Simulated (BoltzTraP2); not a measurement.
# Ga₂AsP: Seebeck coefficient across the gap

Ga₂AsP in the trigonal space group R3m, with a = 3.922 Å and c = 19.226 Å. Bands from the unnamed code with PBEsol, interpolated and summed by BoltzTraP2 with a constant relaxation time.

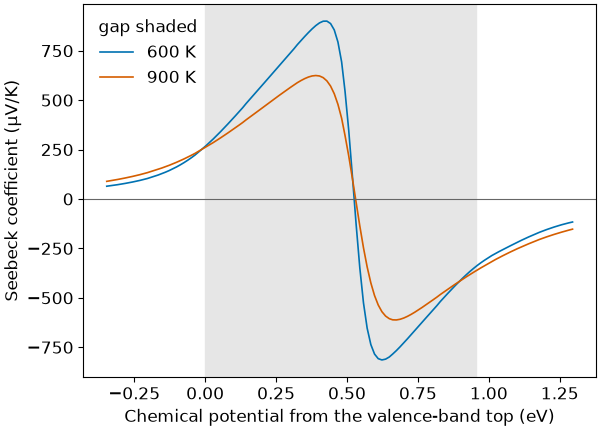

At 600 K S reaches 900 µV/K on the hole side of the gap and −814 µV/K on the electron side. It passes through zero at 0.53 eV, where the parts of holes and electrons cancel, close to the middle of the gap. The rule of Goldsmid and Sharp, E_g ≈ 2e|S|T at the largest |S|, gives 1.08 eV; the gap of these bands is 0.96 eV. PBEsol tends to make gaps too small, and the peaks with them. The bands have no spin–orbit coupling, which in a crystal with As shifts and splits the band edges somewhat. The run says nothing on whether this crystal structure is the stable one.

Values given without a source come from calculations.

Measured cost of this study's runs, whether or not they are used above (PBEsol, Ga2AsP, 4 atoms), all on 2 threads of Intel Xeon Platinum 8488C (Sapphire Rapids), shared host:

| program | run | k-mesh | cutoff | dense mesh | wall time |
| --- | --- | --- | --- | --- | --- |
| unnamed code | cell relaxation | 9×9×9 | 420 eV | – | 21 s |
| unnamed code | SCF, dense-mesh levels and bands, from a saved state | 9×9×9 | 420 eV | 18×18×18 | 38 s |
| BoltzTraP2 | BoltzTraP2 interpolation and integration | – | – | 18×18×18 | 8.5 s |
